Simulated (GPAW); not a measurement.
# Energy-loss spectra of KBr at finite momentum

What would EELS show for KBr at finite q?

Method: DFT, PBE, plane-wave PAW (GPAW data sets), scalar-relativistic, RPA, finite momentum transfer, in GPAW 26.7.0.

### Step 1. The structure

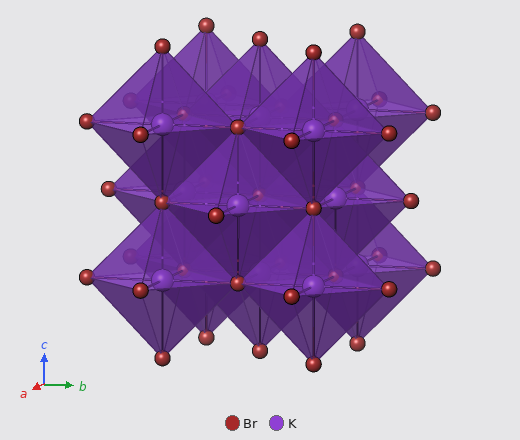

The cell as given, slightly off an axis (bromine red, potassium purple). This picture shows the conventional cell, with its axes. Some periodic images of atoms are drawn too.

### Step 2. Ground state

First the ground state: is it a metal or has it a gap?

This step: DFT, PBE, plane-wave PAW (GPAW data sets), scalar-relativistic, ground state (GPAW 26.7.0).

File gs.py:

```python
from ase import Atoms
from ase.dft.bandgap import bandgap
from gpaw import GPAW, PW, FermiDirac

atoms = Atoms(['Br', 'K'],
              cell=[[0.000000000000, 3.300000000000, 3.300000000000],
                    [3.300000000000, 0.000000000000, 3.300000000000],
                    [3.300000000000, 3.300000000000, 0.000000000000]],
              scaled_positions=[[0.500000000000, 0.500000000000, 0.500000000000],
                                [0.000000000000, 0.000000000000, 0.000000000000]],
              pbc=[True, True, True])
atoms.calc = GPAW(mode=PW(500), xc='PBE', kpts={'size': (6, 6, 6), 'gamma': True},
                  occupations=FermiDirac(0.05), maxiter=150, txt='gs.txt')
print('energy (eV)', atoms.get_potential_energy())
print('Fermi level (eV)', atoms.calc.get_fermi_level())
print('valence electrons', atoms.calc.get_number_of_electrons())
print('gap (eV)', bandgap(atoms.calc, output=None)[0])
print('direct gap (eV)', bandgap(atoms.calc, direct=True, output=None)[0])
atoms.calc.write('gs.gpw')
```

Started as:

```sh
$ OMP_NUM_THREADS=1 python gs.py
```

Numbers of over 12 decimals in the logs are rounded to 6 here.

The program printed:

```text
__  _  _
 | _ |_)|_||  |
 |__||  | ||/\| - 26.7.0

Versions:
  Python: 3.12.14
  ASE:    3.29.0
  Numpy:  2.5.5
  Scipy:  1.18.1
  Libxc:  7.0.0

Input parameters:
  mode=PW(ecut=500.0),
  kpts=MonkhorstPack(size=(6, 6, 6), gamma=True),
  maxiter=150,
  occupations=Occupations(name='fermi-dirac', width=0.05, fixmagmom=False),
  xc=XC(name='PBE')

Diagonalizing LCAO Hamiltonian
Converting LCAO to pw mode

[...]
|          1 |       -12.477 |     2.000 |
|          2 |       -11.459 |     2.000 |
[...]
|          7 |        -0.198 |     2.000 |
|          8 |         4.243 |     0.000 |

Gap: 4.442 eV
Transition (v -> c):
  (s=0, k=0, n=7, [0.00, 0.00, 0.00]) -> (s=0, k=0, n=8, [0.00, 0.00, 0.00])
No difference between direct/indirect transitions

--- standard output ---
energy (eV) -6.373896
Fermi level (eV) 1.611151
valence electrons 16.0
gap (eV) 4.441543
direct gap (eV) 4.441543
[key lines of the parts left out:]
Converged in 9 steps
Free energy:      -6.373896
dipole moment: (-24.049954, -24.049954, -24.049954)  # |e|*Ang
```

The job ended after 5.7 s (1 thread of Arm Neoverse V1, shared host; peak memory 0.14 GiB).

Numbers from this step:

- energy: -6.374 eV
- Fermi energy: 1.611 eV
- gap on the k-mesh: 4.442 eV
- direct gap on the mesh: 4.442 eV
- electrons: 16

There is a gap, 4.44 eV on this mesh (points off the mesh can give less).

### Step 3. Bands for the response

At the fixed density, many empty bands are solved on the mesh of the response, since the spectrum sums over them.

This step: DFT, PBE, plane-wave PAW (GPAW data sets), scalar-relativistic, bands at fixed density (GPAW 26.7.0).

File nscf.py:

```python
from ase.dft.bandgap import bandgap
from gpaw import GPAW, FermiDirac

calc = GPAW('gs.gpw').fixed_density(kpts={'size': (9, 9, 9), 'gamma': True}, nbands=49, convergence={'bands': 43},
                                    occupations=FermiDirac(0.001), txt='nscf.txt')
print('gap (eV)', bandgap(calc, output=None)[0])
print('direct gap (eV)', bandgap(calc, direct=True, output=None)[0])
print('top band over the Fermi level (eV)', min(calc.get_eigenvalues(kpt=k)[42] for k in range(len(calc.get_ibz_k_points()))) - calc.get_fermi_level())
calc.write('full.gpw', mode='all')
```

Started as:

```sh
$ OMP_NUM_THREADS=1 python nscf.py
```

The program printed:

```text
Diagonalizing LCAO Hamiltonian
Converting LCAO to pw mode
convergence criteria:
- Maximum integral of absolute [eigenst]ate change: 4e-08 eV^2 / valence electron
maximum number of iterations: 150

SCF iterations
|iter     |      energy | eigst |  dens |
|iter:   1||             | +3.82 |       |
|iter:   2||             | +2.50 |       |
|iter:   3||             | +1.43 |       |
[...]
|iter:  16||             | -6.98 |       |
|iter:  17||             | -7.23 |       |
|iter:  18||             | -7.40c|       |
SCF steps: 18
  __  _  _
 | _ |_)|_||  |
 |__||  | ||/\| - 26.7.0

Versions:
  Python: 3.12.14
  ASE:    3.29.0
  Numpy:  2.5.5
  Scipy:  1.18.1
  Libxc:  7.0.0

Input parameters:
  mode=PW(ecut=500.0),
  convergence={'bands': 43},
  gpts=array([25, 25, 25]),
  kpts=MonkhorstPack(size=(9, 9, 9), gamma=True),
  maxiter=150,
  nbands=49,
  occupations=Occupations(name='fermi-dirac', width=0.001, fixmagmom=False),
  parallel={},
  xc=XC(name='PBE')

--- standard output ---
gap (eV) 4.441543
direct gap (eV) 4.441543
top band over the Fermi level (eV) 30.124211
```

Wall time 76 s (1 thread); peak memory 0.21 GiB.

### Step 4. Loss at finite momentum

At finite momentum transfer the loss function −Im 1/ε shows plasmons and single-particle transitions.

This step: DFT, PBE, plane-wave PAW (GPAW data sets), scalar-relativistic, RPA, finite momentum transfer (GPAW 26.7.0).

File eels.py:

```python
import numpy as np
from gpaw.response.df import DielectricFunction

df = DielectricFunction('full.gpw', frequencies={'type': 'nonlinear', 'domega0': 0.03, 'omega2': 8},
                        ecut=60,
                        eta=0.1,
                        nbands=43,
                        txt='df.txt')
for i, q_c in enumerate([[0.1111111111, 0.0000000000, 0.0000000000], [0.2222222222, 0.0000000000, 0.0000000000], [0.4444444444, 0.0000000000, 0.0000000000]]):
    df.get_eels_spectrum(xc='RPA', q_c=np.array(q_c), filename=f'eels_{i}.csv')
```

Started as:

```sh
$ OMP_NUM_THREADS=1 python eels.py
```

The program printed:

```text
Using integrator: PointIntegrator
NonLinearFrequencyDescriptor(from 0.000 to 63.145 eV, 494 points)
Nonperiodic BCs:  [False False False]
Using integrator: PointIntegrator
NonLinearFrequencyDescriptor(from 0.000 to 63.145 eV, 494 points)
Nonperiodic BCs:  [False False False]

Calculating chi0 body with:
    Ground state adapter containing:
    Number of spins: 1
    Number of kpoints: 729
    Number of irreducible kpoints: 35
    Number of completely occupied states: 8
    Number of partially occupied states: 8

    Linear response parametrization:
    q_c: [0.1111111111, 0.0, 0.0]
    Number of frequency points: 494
    Planewave cutoff: 60.0
    Number of bands: 43
    Number of planewaves: 65
    Broadening (eta): 0.1

Integrating chi0 body.

Symmetries of q_c:
    Direct symmetries (Uq -> q): 6
    Indirect symmetries (TUq -> q): 0
In total 6 allowed symmetries.

165 groups of equivalent kpoints. 77.366255% reduction.

Integral kind: spectral function
```

It took 46 s on 1 thread; peak memory 0.33 GiB.

Read-outs, printed or worked out from the files:

| Property | Result |
| --- | --- |
| centre of weight of the strongest loss peak in the window | 12.35 eV |

The loss function −Im 1/ε(q,E) has structure finer than the step of the table below, so its rows give means over 1 eV, whole bins alone (the curve runs from 0 to 29.9 eV). Peaks (eV: height): q = 0.18 Å⁻¹ 11.6: 1.00, 12.8: 1.07, 16.7: 0.852, 19.7: 0.811, 23.2: 0.712, 24.7: 0.940, 27.6: 0.980; q = 0.37 Å⁻¹ 11.6: 0.938, 12.9: 1.01, 16.7: 0.898, 19.7: 0.824, 23.0: 0.660, 24.7: 0.933, 27.6: 0.914; q = 0.73 Å⁻¹ 11.8: 0.703, 12.8: 0.802, 16.9: 0.874, 19.7: 0.896, 20.8: 0.662, 24.7: 0.895, 27.1: 0.905.

The momentum lies along (-0.58, 0.58, 0.58); shown as far as the bands summed reach, 30 eV. The loss function −Im 1/ε(q,E) by energy loss; means over each step:

| energy loss (eV) | q = 0.18 Å⁻¹ | q = 0.37 Å⁻¹ | q = 0.73 Å⁻¹ |
| --- | --- | --- | --- |
| 1 | 6.5e-4 | 6.0e-4 | 4.5e-4 |
| 2 | 0.00142 | 0.00129 | 9.6e-4 |
| 3 | 0.00254 | 0.00226 | 0.00161 |
| 4 | 0.00571 | 0.00427 | 0.00262 |
| 5 | 0.0432 | 0.0299 | 0.00616 |
| 6 | 0.0785 | 0.0703 | 0.0368 |
| 7 | 0.158 | 0.137 | 0.0904 |
| 8 | 0.337 | 0.313 | 0.227 |
| 9 | 0.236 | 0.227 | 0.179 |
| 10 | 0.317 | 0.309 | 0.274 |
| 11 | 0.610 | 0.567 | 0.415 |
| 12 | 0.874 | 0.829 | 0.629 |
| 13 | 0.958 | 0.875 | 0.648 |
| 14 | 0.231 | 0.221 | 0.192 |
| 15 | 0.285 | 0.296 | 0.296 |
| 16 | 0.418 | 0.414 | 0.411 |
| 17 | 0.656 | 0.660 | 0.632 |
| 18 | 0.435 | 0.446 | 0.447 |
| 19 | 0.602 | 0.617 | 0.649 |
| 20 | 0.690 | 0.692 | 0.688 |
| 21 | 0.514 | 0.554 | 0.615 |
| 22 | 0.548 | 0.557 | 0.577 |
| 23 | 0.607 | 0.585 | 0.570 |
| 24 | 0.576 | 0.567 | 0.600 |
| 25 | 0.580 | 0.568 | 0.533 |
| 26 | 0.485 | 0.484 | 0.484 |
| 27 | 0.719 | 0.722 | 0.691 |
| 28 | 0.784 | 0.746 | 0.660 |
| 29 | 0.430 | 0.430 | 0.440 |

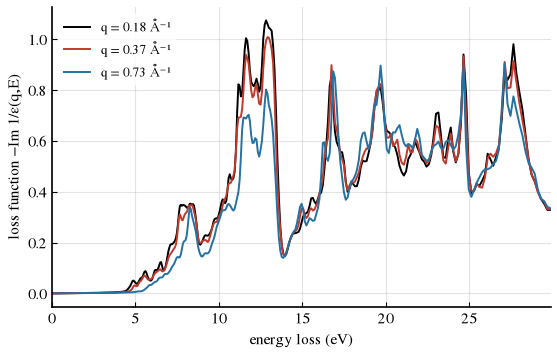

Loss function −Im 1/ε(q,E) against energy loss.

### Step 5. Outcome

* centre of weight of the strongest loss peak in the window (loss at finite momentum, q = 0.18 per Å): 12.4 eV

At q = 0.18 Å⁻¹ the loss function has distinct maxima near 11.7 eV, 12.8 eV, 24.7 eV and 27.6 eV. Heights and fine structure depend on the k-mesh and the broadening typed. The window ends at 30 eV, and stronger loss can lie above it. Excitons are missing, and the PBE gap sets the onset of loss too low as a rule.

[Machine, clock and banner lines and Python warnings are left out of the logs.]

[Logs are printed without paths, hosts, clocks, repeated set-up lines and the standing remarks that a program may print on its own settings, such as how far it seeks lower states.]

[Hosts, paths, dates, database ids (printed as entryN), source tags and the programs' standing remarks are cut or masked in the printed files.]
